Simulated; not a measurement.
**Energy of AlN along an even scaling of the cell**

System: AlN (P6₃mc, 4 atoms in the cell).
Method: Kohn-Sham DFT of a periodic cell, PBEsol, all-electron LAPW, scalar-relativistic, no spin polarisation.

The 7 runs differ only in the geometry, by an even scaling of the cell at fixed fractional positions. The structure derives from an entry of the Crystallography Open Database.

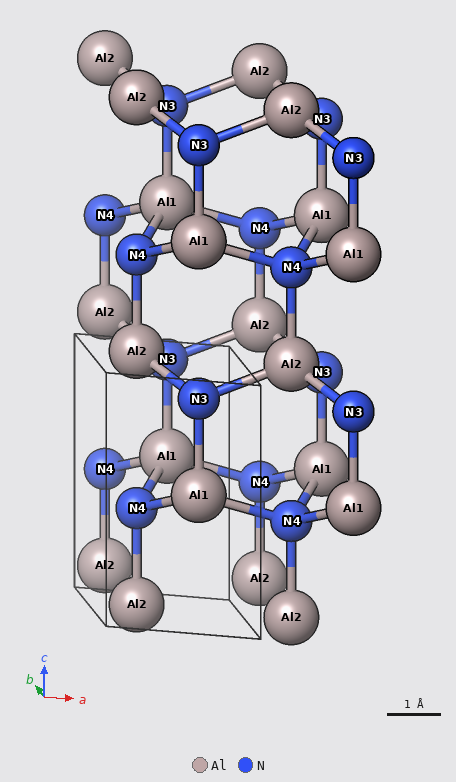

Figure 1. The structure of run 4 (ball-and-stick view of the cell of the calculation, repeated 2 × 2 × 2, seen slightly off an axis; atoms are numbered from 1 in the order of the input).

## Input of run 4
```yaml
crystal:
  lattice:
    - [3.113, 0.0, 0.0]
    - [-1.5565, 2.695937082, 0.0]
    - [0.0, 0.0, 4.981]
  atoms:
    - { symbol: Al, position: [0.6666666667, 0.3333333333, 0.5] }
    - { symbol: Al, position: [0.3333333333, 0.6666666667, 0.0] }
    - { symbol: "N", position: [0.6666666667, 0.3333333333, 0.88] }
    - { symbol: "N", position: [0.3333333333, 0.6666666667, 0.38] }
kpoints:
  mp_grid: { grid: [10, 10, 6] }
scf:
  occupations: { method: fermi_dirac, width: 0.05 }
hamiltonian:
  xc: pbesol
  pseudopotentials: { kind: all_electron, lapw: { basis_error: 0.001 } }
output:
  forces: true
  stress: true
  eigenvalues: true
```

Command:
```bash
dft run input.yaml --threads 2 --pin off --max-ram 8192MiB --backend cpu --events-out ev --progress --plain --runs-dir out
```

Run 2 differs from it as follows:
```diff
-    - [3.113, 0.0, 0.0]
-    - [-1.5565, 2.695937082, 0.0]
-    - [0.0, 0.0, 4.981]
+    - [3.070927275, 0.0, 0.0]
+    - [-1.5354636375, 2.6595010333, 0.0]
+    - [0.0, 0.0, 4.9136809369]
```

## Results, with one run withheld

```csv
run,volume per atom (Å³),"free energy per atom, from the lowest run given (meV)",pressure (GPa),gap on the mesh (eV)
1,9.824,26.57,14.16,4.69
2,10.033,?,?,?
3,10.242,2.85,4.34,4.32
4,10.451,0.00,0.11,4.14
5,10.660,2.41,−3.73,3.97
6,10.869,9.59,−7.21,3.81
7,11.078,21.09,−10.36,3.64
```

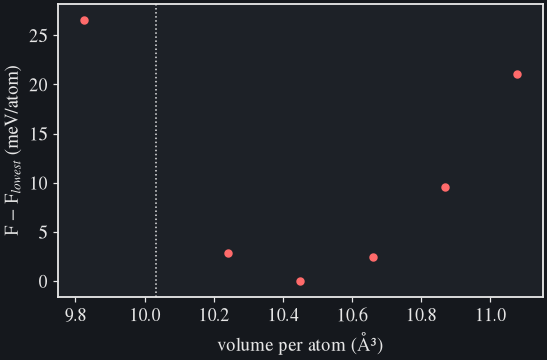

Figure 2. Free energy per atom of the runs given; the dotted line marks run 2.

What should run 2 give?

A cubic polynomial in V^(−2/3) (the Birch–Murnaghan form), fitted to the 6 runs given, misses them by under 0.01 meV per atom. With x = V^(−2/3) − 0.20846 Å⁻², it reads F = 0.14971 − 451.8 x + 3.3765e+05 x² − 61689 x³ (meV per atom). At run 2 it gives 11.50 meV per atom, and the run itself gives 11.50. The slope of the fit gives a pressure −dF/dV of 9.01 GPa there, and the run prints 9.01 GPa. The fit has its minimum at 10.456 Å³ per atom, where V d²F/dV² gives 201 GPa. Cell shape and fractional positions are held, so this is the stiffness under even scaling; the relaxed bulk modulus wasn't computed. The gap on the mesh goes, without turning, from 4.69 eV in run 1 to 3.64 eV in run 7; run 2 has 4.50 eV. These are gaps of this functional on this mesh, which can miss the band edges; they aren't the measured gap.

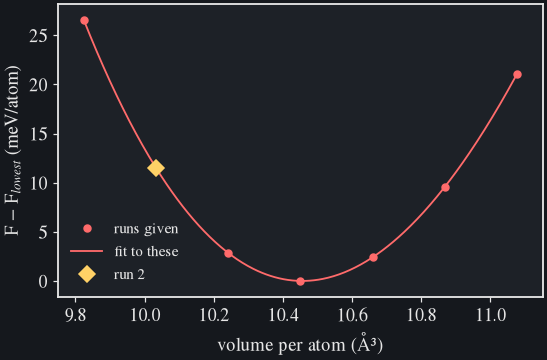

Figure 3. The fit and the withheld run.

## Output, shortened to warnings, some set-up lines, iterations and results (run 2)
```
Basis set: ecut = 388.4291060715838 eV, 687 PW (Γ), exchange–correlation at level 2
Symmetry: 12 space group operations
k-points: 56 of 600 (time reversal used)
Initial density: superposition of atomic densities (chi_scale 0.1, normalization cell, long waves kept (reshape's long-wave potential 0.00 eV rms))
[...]
SCF iter   1: F=—  HF=-16168.998815 eV  |F-HF|=—  |Δ(HF+E_count)|=         —  Δρ=1.53e-1  dr2=1.09e1  ethr=3.04e-2  ⟨swp⟩=2.0  Hψ=8463  notcnv=0
SCF iter   2: F=—  HF=-16164.820937 eV  |F-HF|=—  |Δ(HF+E_count)|=    4.18e0  Δρ=4.38e-2  dr2=4.71e-1  ethr=1.30e-3  ⟨swp⟩=2.0  Hψ=6690  notcnv=0
SCF iter   3: F=—  HF=-16164.235362 eV  |F-HF|=—  |Δ(HF+E_count)|=   5.86e-1  Δρ=1.68e-2  dr2=9.39e-2  ethr=1.30e-3  ⟨swp⟩=3.0  Hψ=4273  notcnv=0
SCF iter   4: F=—  HF=-16164.218531 eV  |F-HF|=—  |Δ(HF+E_count)|=         —  Δρ=2.83e-4  dr2=2.59e-5  ethr=2.61e-4  ⟨swp⟩=2.0  Hψ=3746  notcnv=0
SCF iter   5: F=—  HF=-16164.218278 eV  |F-HF|=—  |Δ(HF+E_count)|=   2.54e-4  Δρ=2.14e-4  dr2=1.59e-5  ethr=7.19e-8  ⟨swp⟩=3.0  Hψ=3944  notcnv=0
SCF iter   6: F=—  HF=-16164.218264 eV  |F-HF|=—  |Δ(HF+E_count)|=   1.38e-5  Δρ=7.50e-5  dr2=9.05e-7  ethr=4.42e-8  ⟨swp⟩=2.0  Hψ=3528  notcnv=0
SCF iter   7: F=-16164.218263 eV  HF=-16164.218263 eV  |F-HF|=7.15e-9  |Δ(HF+E_count)|=   5.97e-7  Δρ=8.81e-6  dr2=1.62e-8  ethr=2.51e-9  ⟨swp⟩=2.2  Hψ=3539  notcnv=0
SCF 1 converged in 7 iterations: F = -16164.218263 eV  dr2 = 1.62e-8
SCF converged after 7 iterations
Free energy (F): -16164.218263 eV
Harris-Foulkes:  -16164.218263 eV  (|F-HF|=7.15e-9)
Internal energy: -16164.218263 eV  (E = F + TS)
E sigma→0 (E₀):  -16164.218263 eV
Fermi energy:    11.337125 eV
--- Per-component energies (eV) ---
  E_band       = -2386.512477
  E_kinetic    = 16185.356530
  E_xc         = -1357.765767
  E_electrostatic = -30991.809026  (all electrons and nuclei)
  E_smearing   = -0.000000  (= −TS)
  E_closure    = 0.000000  (closes the sum)
  E_atoms      = -16132.961984  (free atoms, spherical and without spin; not in F)
  Σ components = -16164.218263   (vs F -16164.218263, Δ=0.00e0)
  Basis errors (estimates in eV, not in F): energy 5.1e-4 per atom: plane waves 4.6e-4 (2.9e-4 summed), levels above the bands 2.2e-75, relativity 2.0e-8, radial functions 4.4e-5, core shells 7.7e-12; eigenvalues (radial functions only) 1.5e-6; not estimated: angular momenta, meshes, grids; target …
--- Forces (eV/Å), atoms counted from 1 ---
  atom   1  Al    -0.00000000     0.00000000    -0.16190213
  atom   2  Al     0.00000000    -0.00000000    -0.16190213
  atom   3  N      0.00000000     0.00000000     0.16190630
  atom   4  N      0.00000000    -0.00000000     0.16190630
  max |Σ_I F_I| component: 8.34e-6 eV/Å
--- Stress (GPa, compression-positive) ---
        8.597556      -0.000000      -0.000000
       -0.000000       8.597556      -0.000000
       -0.000000      -0.000000       9.830838
  P = ⅓ Tr σ = 9.0087 GPa (90.087 kbar)
```

Run times: 7 timed runs behind this (PBEsol single point; inputs of 4 atoms) took 17 to 18 s of wall time each (median 18 s), on 2 threads of Arm Neoverse V1. The hosts were shared, and the program was a development build.
